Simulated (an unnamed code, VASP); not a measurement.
## Cross-check of GaP between VASP and the unnamed code

One calculation is typed for both programs; each brings its own data sets and cutoff. How far apart do they land?

Method: plane waves, with VASP 6.6.1 beside it; relaxation of cell and atoms at r2SCAN, in the unnamed code.

### 1. Starting point

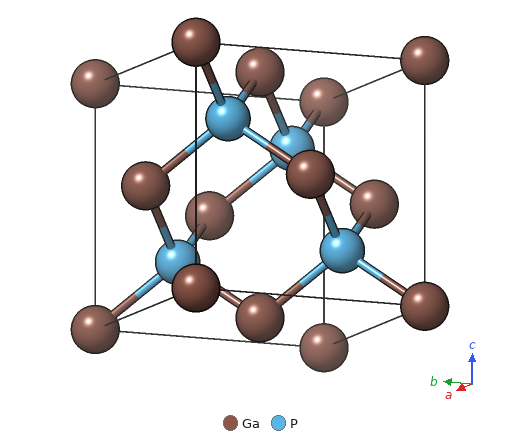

The starting structure, seen from a free direction (gallium brown, phosphorus blue). This picture shows the conventional cell, with its axes. Bonds to atoms that aren't drawn are left out. Some periodic images of atoms are drawn too.

### 2. The unnamed code: relaxation of cell and atoms, r2SCAN

The unnamed code runs on its default PAW (the set named soft_2) files.

The relaxed volume is the usual yardstick between codes: its relative difference is about their pressure difference at one cell divided by the bulk modulus.

input.yaml reads:

```yaml
crystal:
  lattice:
    - [0.0, 2.72525, 2.72525]
    - [2.72525, 0.0, 2.72525]
    - [2.72525, 2.72525, 0.0]
  atoms:
    - { symbol: Ga, position: [0.0, 0.0, 0.0] }
    - { symbol: P, position: [0.75, 0.75, 0.75] }
hamiltonian:
  xc: r2scan
  pseudopotentials: { kind: paw }
kpoints:
  mp_grid: { grid: [8, 8, 8] }
scf:
  occupations: { method: gaussian, width: 0.03 }
relax:
  f_tol: 0.01
  max_steps: 60
  cell: { stress_tol: 0.05 }
output:
  forces: true
  stress: true
```

Run with:

```
$ dft run input.yaml --threads 4 --pin off --max-ram 9216MiB --backend cpu --events-out ev --progress --plain --runs-dir out
```

Numbers of over 12 decimals in the logs are rounded to 6 here.

Output:

```text
Engine: dft, aarch64-unknown-linux-gnu
Pseudopotentials: kind: paw
Pseudopotential: Ga, paw, valence charge 13, recommended cutoff 500 eV (meta_gga), Ga.paw
Pseudopotential: P, paw, valence charge 5, recommended cutoff 500 eV (meta_gga), P.paw
Functional definition: r2SCAN
  parameter k0 = 0.174
  parameter k1 = 0.065
  parameter a1 = 4.9479
  exchange = r2scan_x(k0 = k0, k1 = k1, a1 = a1)
  correlation = r2scan_c
Crystal: 2 atoms, lattice volume = 40.481 Å³
Basis set: ecut = 500 eV, 965 PW (Γ), exchange–correlation on 120×120×120 points (64 copies of the dense FFT grid, shifted against one another)
Bands: 13, of which v1, the nominal top of the filled ones, is band 9 counted from 1 (8 counted from 0)
Symmetry: 24 space group operations
Space group: F-43m (ITA 216), of the structure as read, at distance tolerance 3.4e-5 Å
k-points: 29 of 512 (time reversal used)
Non-local potential: Ga, projectors of the file, l = 0: 2, l = 1: 2, l = 2: 3, l = 3: 1
Non-local potential: P, projectors of the file, l = 0: 2, l = 1: 2, l = 2: 2
PAW form: soft (Blöchl's): semilocal exchange-correlation on the pseudo side does not see the compensation charge
PAW frozen core: Ga, regenerated for the run's functional (the file was generated under x = pbe(κ = 0.804, μ = 0.219515), c = pbe(β = 0.066725))
PAW frozen core: P, regenerated for the run's functional (the file was generated under x = pbe(κ = 0.804, μ = 0.219515), c = pbe(β = 0.066725))
PAW one-centre angular grid: Ga, 590 points (default); XC on 160 Gauss nodes
PAW one-centre angular grid: P, 302 points (default); XC on 160 Gauss nodes
Initial density: superposition of atomic densities (neutral atoms: chi_scale 0, normalization atom), corrected by the library's trained network
Initial wavefunctions: pseudopotential atomic-orbital guess
Functional: x = r2scan, c = r2scan; τ floored in thin density (d = 2e-4 eV/Å³)
SCF iter   1: F=—  HF=-4550.473688 eV  |F-HF|=—  |Δ(HF+E_count)|=         —  Δρ=8.76e-3  dr2=1.84e-2  dr2_τ=7.36e-3  ethr=1.77e-3  ⟨swp⟩=6.1  Hψ=2526  notcnv=0
preconditioner: auto → none  [insulator: Δε(μ)=1.828 eV  Ē_g=16.401 eV  σ=0.030 eV  W_gap=1.00  n_scr=14 (ndim 8)  ℏωp=24.8 eV  f_vac=0.013  D(μ)=0.00/eV (n_scr^D=0)  ε∞_Penn≈3.3]
SCF iter   2: F=—  HF=-4550.484173 eV  |F-HF|=—  |Δ(HF+E_count)|=   1.05e-2  Δρ=2.32e-3  dr2=3.09e-3  dr2_τ=9.72e-5  ethr=1.02e-4  ⟨swp⟩=3.0  Hψ=1075  notcnv=0
SCF iter   3: F=—  HF=-4550.482638 eV  |F-HF|=—  |Δ(HF+E_count)|=   1.54e-3  Δρ=1.72e-3  dr2=5.13e-4  dr2_τ=7.43e-6  ethr=1.72e-5  ⟨swp⟩=2.0  Hψ=754  notcnv=0
SCF iter   4: F=—  HF=-4550.482867 eV  |F-HF|=—  |Δ(HF+E_count)|=   2.29e-4  Δρ=2.43e-4  dr2=4.12e-5  dr2_τ=4.91e-7  ethr=2.85e-6  ⟨swp⟩=2.9  Hψ=633  notcnv=0
SCF iter   5: F=—  HF=-4550.482855 eV  |F-HF|=—  |Δ(HF+E_count)|=   1.14e-5  Δρ=8.36e-5  dr2=2.44e-6  dr2_τ=2.91e-8  ethr=2.29e-7  ⟨swp⟩=2.0  Hψ=468  notcnv=0
SCF iter   6: F=-4550.482855 eV  HF=-4550.482855 eV  |F-HF|=5.97e-8  |Δ(HF+E_count)|=   6.12e-7  Δρ=9.67e-6  dr2=3.78e-8  dr2_τ=3.44e-9  ethr=5.56e-10  ⟨swp⟩=4.0  Hψ=1736  notcnv=0
SCF 1 converged in 6 iterations: F = -4550.482855 eV  dr2 = 3.78e-8
  greatest PAW one-centre occupation: 0.993 electrons in one spin orbital (limit 2), on the Ga atom at site 0 (counted from 0), in its partial waves of l = 2
relax step   1: F+E_penalty+E_count = -4550.48285462 eV  Δ(F+E_penalty+E_count) = +0.000e0 eV  max|allowed force component| = 2.313e-16 eV/Å  Δτ_max = 0.0000 Å  P = +0.043 GPa  Ω = 40.481 Å³  (6 SCF iters, dr2 threshold 1.00e-7 eV, accepted)
Initial density: handed on by an earlier stage of this run
Initial wavefunctions: pseudopotential atomic-orbital guess (no wavefunctions were taken with the density)
iter 1 solved again at ethr=1.07e-6 eV; its pass at ethr=3.10e-3 eV (dr2=1.92e-4 eV) is discarded
SCF iter   1: F=—  HF=-4550.482853 eV  |F-HF|=—  |Δ(HF+E_count)|=         —  Δρ=1.02e-5  dr2=4.04e-8  dr2_τ=3.29e-9  ethr=1.07e-6  ⟨swp⟩=3.0  Hψ=3466  notcnv=0
eigensolver tolerance schedule: the retry pair's looser diagonalisation over-reported the residual by 4747.88 of it (diagonalisation noise at an unbounded share of the residual, at the tolerance the schedule requests for it); recorded, not acted on — ethr = c·dr2/N_el stays at c = 1.0e-1
preconditioner: auto → none  [insulator: Δε(μ)=1.894 eV  Ē_g=16.252 eV  σ=0.030 eV  W_gap=1.00  n_scr=14 (ndim 8)  ℏωp=24.8 eV  f_vac=0.008  D(μ)=0.00/eV (n_scr^D=0)  ε∞_Penn≈3.3]
SCF iter   2: F=—  HF=-4550.482855 eV  |F-HF|=—  |Δ(HF+E_count)|=   2.15e-6  Δρ=6.65e-6  dr2=8.66e-9  dr2_τ=2.14e-10  ethr=2.24e-10  ⟨swp⟩=3.3  Hψ=861  notcnv=0
SCF iter   3: F=—  HF=-4550.482855 eV  |F-HF|=—  |Δ(HF+E_count)|=  1.26e-10  Δρ=2.42e-6  dr2=1.14e-9  dr2_τ=2.77e-11  ethr=4.81e-11  ⟨swp⟩=2.0  Hψ=610  notcnv=0
SCF iter   4: F=—  HF=-4550.482855 eV  |F-HF|=—  |Δ(HF+E_count)|=   1.09e-9  Δρ=9.77e-7  dr2=3.40e-10  dr2_τ=6.37e-12  ethr=6.35e-12  ⟨swp⟩=2.5  Hψ=597  notcnv=0
SCF iter   5: F=-4550.482855 eV  HF=-4550.482855 eV  |F-HF|=6.37e-12  |Δ(HF+E_count)|=  8.64e-11  Δρ=1.18e-7  dr2=3.49e-12  dr2_τ=1.62e-13  ethr=1.00e-12  ⟨swp⟩=5.0  Hψ=1853  notcnv=0
SCF 2 converged in 5 iterations: F = -4550.482855 eV  dr2 = 3.49e-12
relax step   2: F+E_penalty+E_count = -4550.48285466 eV  Δ(F+E_penalty+E_count) = -3.863e-8 eV  max|allowed force component| = 2.313e-16 eV/Å  Δτ_max = 0.0000 Å  P = +0.043 GPa  Ω = 40.481 Å³  stress off target by 4.30e-2 GPa  SCF on the basis re-selected at this cell (its energy is not comparable with the rows above)  (5 SCF iters)
basis re-selected at this cell: Δ(F+E_penalty+E_count) = -3.863e-8 eV, ΔP = -0.000 GPa vs the last step (what re-selecting the basis moved, of the pressure what is left beyond the Pulay correction that the steps carried, after the strain that the cell walked since its last selection, with what the two solves' SCF thresholds leave and, on support functions, any second-order correction that the steps lacked; it is no m [...]
SCF converged after 5 iterations
Free energy (F): -4550.482855 eV
Harris-Foulkes:  -4550.482855 eV  (|F-HF|=6.37e-12)
Internal energy: -4550.482855 eV  (E = F + TS)
E sigma→0 (E₀):  -4550.482855 eV
Fermi energy:    7.846766 eV
--- Per-component energies (eV) ---
  E_band       = -67.627275
  E_kinetic    = 185.481863
  E_local      = -2202.697908  (includes V_loc(G=0)·N_el)
  E_nonlocal   = 460.450784
  E_hartree    = 1020.486188
  E_xc         = -120.990361
  E_vxc        = -124.834789  (∫ρ·V_xc dr)
  E_paw        = -2579.824523  (= ΣΔE_a)
  E_vpaw       = -433.015093  (= ΣTr[D̂ρ^β])
  E_aug_tail   = -0.000042  (compensation charges beyond the density's cutoff)
  E_vtau       = 6.015546  (kinetic-family band-sum trace: ∫τ·v_τ [+ j·A + Jᵃ·Aᵃ] dr)
  E_ewald      = -1312.644944
  E_core_change = -0.743912  (= ΣΔE_core)
  E_smearing   = -0.000000  (= −TS)
  E_closure    = 0.000000  (closes the sum)
  Σ components = -4550.482855   (vs F -4550.482855, Δ=0.00e0)
--- Forces (eV/Å), atoms counted from 1 ---
  atom   1  Ga    -0.00000000     0.00000000    -0.00000000
  atom   2  P      0.00000000    -0.00000000    -0.00000000
  max |Σ_I F_I| component: 1.30e-16 eV/Å
--- Stress (GPa, compression-positive) ---
        0.043013      -0.000000      -0.000000
       -0.000000       0.043013       0.000000
       -0.000000       0.000000       0.043013
  P = ⅓ Tr σ = 0.0430 GPa (0.430 kbar)
--- Relaxed structure (1 steps of the walk, 1 accepted, 1 SCFs on fresh bases) ---
  F+E_penalty+E_count = -4550.48285466 eV   max|allowed force component| = 2.313e-16 eV/Å   (the final SCF, on the basis selected at the relaxed cell)
  cell:  # Å, volume = 40.4808 Å³
    - [0.0, 2.72525, 2.72525]
    - [2.72525, 0.0, 2.72525]
    - [2.72525, 2.72525, 0.0]
  atoms:
    - { symbol: Ga, position: [0.0, 0.0, 0.0] }
    - { symbol: P, position: [0.75, 0.75, 0.75] }
```

Elapsed: 2.3 s, on 4 threads of Arm Neoverse V1, shared host; peak memory 0.45 GiB.

### 3. VASP: relaxation of cell and atoms, r2SCAN

The same cell, functional, mesh and smearing now go to VASP, with its own data sets and cutoff.

Lines of VASP's logs that name or quote its potential files are left out.

INCAR reads:

```
SYSTEM = GaP
PREC = Accurate
ENCUT = 450
EDIFF = 1E-07
NELM = 100
ISMEAR = 0
SIGMA = 0.03
LREAL = .FALSE.
ALGO = Normal
METAGGA = R2SCAN
LASPH = .TRUE.
LORBIT = 11
LWAVE = .FALSE.
LCHARG = .FALSE.
KPAR = 2
IBRION = 2
NSW = 50
ISIF = 3
EDIFFG = -0.002
```

POSCAR reads:

```
GaP
1.0
    0.0000000000      2.7252500000      2.7252500000
    2.7252500000      0.0000000000      2.7252500000
    2.7252500000      2.7252500000      0.0000000000
Ga P
1 1
Direct
    0.0000000000      0.0000000000      0.0000000000
    0.7500000000      0.7500000000      0.7500000000
```

KPOINTS reads:

```
Automatic mesh
0
Gamma
8 8 8
0 0 0
```

The projector-augmented-wave data sets are Ga_d and P (PBE family, release 64).

Run with:

```
$ mpirun -np 2 vasp_std
```

Output:

```text
[banner, memory and clock lines left out]
running    2 mpi-ranks, on    1 nodes
 distrk:  each k-point on    1 cores,    2 groups
 distr:  one band on    1 cores,    1 groups

 POSCAR found type information on POSCAR GaP
 POSCAR found :  2 types and       2 ions
|                                                                             |
|               ----> ADVICE to this user running VASP <----                  |
|                                                                             |
|     You enforced a specific xc type in the INCAR file but a different       |
|     [... a line on the potential file left out ...]
|     I HOPE YOU KNOW WHAT YOU ARE DOING!                                     |
|                                                                             |

 LDA part: xc-table for (None), standard interpolation
 POSCAR, INCAR and KPOINTS ok, starting setup
 FFT: planning ... GRIDC
 FFT: planning ... GRID_SOFT
 FFT: planning ... GRID
 WAVECAR not read
 entering main loop
       N       E                     dE             d eps       ncg     rms          rms(c)
DAV:   1     0.609005477226E+02    0.60901E+02   -0.90860E+03   775   0.187E+03
DAV:   2    -0.180817807755E+02   -0.78982E+02   -0.75498E+02   839   0.310E+02
DAV:   3    -0.236447660502E+02   -0.55630E+01   -0.55401E+01   924   0.727E+01
DAV:   4    -0.237381248026E+02   -0.93359E-01   -0.93310E-01   940   0.104E+01
DAV:   5    -0.237400843909E+02   -0.19596E-02   -0.19595E-02   954   0.125E+00    0.483E+00
DAV:   6    -0.214652726790E+02    0.22748E+01   -0.66311E-01   933   0.177E+01    0.306E+00
DAV:   7    -0.214574399795E+02    0.78327E-02   -0.24027E-01   889   0.455E+00    0.172E+00
DAV:   8    -0.214616726787E+02   -0.42327E-02   -0.88190E-03   834   0.879E-01    0.785E-01
DAV:   9    -0.214620263847E+02   -0.35371E-03   -0.22550E-03   884   0.527E-01    0.742E-02
DAV:  10    -0.214620143058E+02    0.12079E-04   -0.14931E-04   837   0.111E-01    0.380E-02
DAV:  11    -0.214620128171E+02    0.14888E-05   -0.19249E-05   884   0.479E-02    0.591E-03
DAV:  12    -0.214620115858E+02    0.12313E-05   -0.16803E-06   862   0.125E-02    0.233E-03
DAV:  13    -0.214620120513E+02   -0.46555E-06   -0.21577E-07   838   0.724E-03    0.101E-03
DAV:  14    -0.214620125027E+02   -0.45137E-06   -0.17932E-08   432   0.151E-03    0.655E-04
DAV:  15    -0.214620125007E+02    0.20000E-08   -0.17799E-08   407   0.324E-03
   1 F= -.21462013E+02 E0= -.21462013E+02  d E =-.214620E+02
[...]
2 F= -.21462035E+02 E0= -.21462035E+02  d E =-.221467E-04
[...]
3 F= -.21462035E+02 E0= -.21462035E+02  d E =-.229183E-04
[...]
4 F= -.21462034E+02 E0= -.21462034E+02  d E =-.216049E-04
[...]
5 F= -.21462035E+02 E0= -.21462035E+02  d E =-.228339E-04
 curvature:  -0.18 expect dE=-0.366E-05 dE for cont linesearch -0.366E-05
 ZBRENT: interpolating
 opt :   0.6847  next Energy=   -21.462034 (dE=-0.217E-04)
 bond charge predicted
       N       E                     dE             d eps       ncg     rms          rms(c)
DAV:   1    -0.214620367571E+02   -0.14781E-05   -0.17221E-05   999   0.896E-02    0.695E-03
DAV:   2    -0.214620351805E+02    0.15766E-05   -0.18429E-06   959   0.349E-02    0.323E-03
DAV:   3    -0.214620345489E+02    0.63164E-06   -0.32798E-07   664   0.142E-02    0.676E-04
DAV:   4    -0.214620345333E+02    0.15581E-07   -0.41516E-08   432   0.360E-03
   6 F= -.21462035E+02 E0= -.21462035E+02  d E =-.220326E-04
 curvature:  -0.00 expect dE=-0.155E-09 dE for cont linesearch -0.155E-09
 trial: gam=-0.03373 g(F)=  0.256E-44 g(S)=  0.484E-07 ort = 0.138E-05 (trialstep = 0.937E+00)
 search vector abs. value=  0.159E-09
 reached required accuracy - stopping structural energy minimisation
```

Hardware: 2 MPI ranks of Intel Xeon 6975P-C (Granite Rapids), shared host.

From OUTCAR (step 3):

```text
ion  position               nearest neighbor table
   1  0.000  0.000  0.000-   2 2.36   2 2.36   2 2.36   2 2.36
   2  0.750  0.750  0.750-   1 2.36   1 2.36   1 2.36   1 2.36

  LATTYP: Found a face centered cubic cell.
 ALAT       =     5.4505000000

 Subroutine GETGRP returns: Found 24 space group operations
 (whereof 24 operations were pure point group operations)

The static configuration has the point symmetry T_d .

 Found     29 irreducible k-points:

   k-points           NKPTS =     29   k-points in BZ     NKDIM =     29   number of bands    NBANDS=     13

   dimension x,y,z NGX =    28 NGY =   28 NGZ =   28
   dimension x,y,z NGXF=    56 NGYF=   56 NGZF=   56

   ENCUT  =  450.0 eV  33.07 Ry    5.75 a.u.   6.67  6.67  6.67*2*pi/ulx,y,z

   NELECT =      18.0000    total number of electrons

 k-points in reciprocal lattice and weights: Automatic mesh
   0.00000000  0.00000000  0.00000000       0.002
   0.12500000  0.00000000  0.00000000       0.016
   0.25000000  0.00000000  0.00000000       0.016
   0.37500000  0.00000000  0.00000000       0.016
   0.50000000  0.00000000  0.00000000       0.008
   0.12500000  0.12500000  0.00000000       0.012
   0.25000000  0.12500000  0.00000000       0.047
   0.37500000  0.12500000  0.00000000       0.047
   0.50000000  0.12500000  0.00000000       0.047
[...]
-0.37500000  0.50000000  0.12500000       0.023
  -0.25000000  0.50000000  0.25000000       0.012

 average (electrostatic) potential at core
       1 -70.1742       2 -86.4420

 E-fermi :   4.6448

 k-point     1 :       0.0000    0.0000    0.0000
  band No.  band energies     occupation
    ...
      5     -10.4037      2.00000
      6      -8.5568      2.00000
      7       4.4739      2.00000
      8       4.4739      2.00000
      9       4.4739      2.00000
     10       6.8281      0.00000
     11       8.6643      0.00000
     12       8.6644      0.00000
     13       8.6644      0.00000

 k-point     2 :       0.1250    0.0000    0.0000
  band No.  band energies     occupation
    ...
      5     -10.4038      2.00000
      6      -8.3428      2.00000
      7       2.8484      2.00000
      8       4.2351      2.00000
      9       4.2351      2.00000
     10       7.3648      0.00000
     11       9.0313      0.00000
     12       9.0314      0.00000
     13       9.3406      0.00000

 k-point     3 :       0.2500    0.0000    0.0000
  band No.  band energies     occupation
    ...
      5     -10.4024      2.00000
      6      -7.7395      2.00000
      7       0.5053      2.00000
      8       3.7825      2.00000
      9       3.7825      2.00000
     10       7.0202      0.00000
     11       9.5628      0.00000
     12       9.5629      0.00000
     13      11.3654      0.00000

  Total       -0.0008177     -0.0008177     -0.0008177      0.0000000      0.0000000      0.0000000
  in kB       -0.0324003     -0.0324003     -0.0324003      0.0000000      0.0000000      0.0000000
  external PRESSURE =      -0.0324003 kB  Pullay stress =       0.0000000 kB

  energy-cutoff  :      450.00
  volume of cell :       40.43
      direct lattice vectors                 reciprocal lattice vectors
     0.000000000  2.724197036  2.724197036    -0.183540322  0.183540322  0.183540322
     2.724197036 -0.000000000  2.724197036     0.183540322 -0.183540322  0.183540322
     2.724197036  2.724197036  0.000000000     0.183540322  0.183540322 -0.183540322

 POSITION                                       TOTAL-FORCE (eV/Angst)
 -----------------------------------------------------------------------------------
      0.00000      0.00000      0.00000        -0.000000     -0.000000      0.000000
      4.08630      4.08630      4.08630         0.000000      0.000000     -0.000000
 -----------------------------------------------------------------------------------
    total drift:                                0.000003      0.000003      0.000003

  FREE ENERGIE OF THE ION-ELECTRON SYSTEM (eV)
  ---------------------------------------------------
  free  energy   TOTEN  =       -21.4620345333 eV

  energy  without entropy=      -21.4620345333  energy(sigma->0) =      -21.46203453

 reached required accuracy - stopping structural energy minimisation

 total charge
# of ion       s       p       d       tot
------------------------------------------
    1        0.831   0.848  10.018  11.698
    2        1.009   1.542   0.000   2.551
--------------------------------------------------
tot          1.840   2.390  10.018  14.249

[... 3 further parts left out ...]
```

CONTCAR:

```
GaP
   1.00000000000000
     0.0000000000000000    2.7241970355946226    2.7241970355946226
     2.7241970355946226   -0.0000000000000000    2.7241970355946226
     2.7241970355946226    2.7241970355946226    0.0000000000000000
  Ga              P
     1     1
Direct
     0.0000000000000000    0.0000000000000000    0.0000000000000000
     0.7500000000000000    0.7500000000000000    0.7500000000000000
```

### 4. Differences

Known differences besides the PAW data sets themselves: VASP keeps PBE cores, the unnamed code makes them for the functional; both relaxations stop at a tolerance, which leaves soft axes loose, and VASP keeps its plane-wave basis; the cutoff is 500 eV in the unnamed code and 450 eV in VASP; the unnamed code adds a Pulay correction to the stress that steers its cell, VASP none. Total energies have different zeros and are not compared.

The two programs side by side:

```csv
quantity,unnamed code,VASP,difference
volume (Å³),40.48,40.43,+0.12 %
"edge a after relaxation, in the typed setting (Å)",3.854,3.853,+0.04 %
```

The walks stopped with 0.04 GPa left in the unnamed code and 0.00 GPa in VASP; each walk ends within a tolerance, so the volume difference is uncertain by about these residues over the bulk modulus, most in soft cells.

### 5. Summary of results

| Property | Result |
| --- | --- |
| difference in volume (relaxation of cell and atoms, r2SCAN) | 0.12 % |

In words: The difference in volume is 0.12 % (relaxation of cell and atoms, r2SCAN), within the 1.2 % picked in this series as the mark of a large difference, as far as the stopping tolerances let one tell. Differences of this kind measure data sets and numerical settings, not the functional's error against experiment.

[Lines on the potential files, build, host, timing and source positions are cut from VASP's logs without a mark.]

[Logs are printed without paths, hosts, clocks, repeated set-up lines and the standing remarks that a program may print on its own settings, such as how far it seeks lower states.]

[Hosts, paths, dates, database ids (printed as entryN), source tags and the programs' standing remarks are cut or masked in the printed files.]
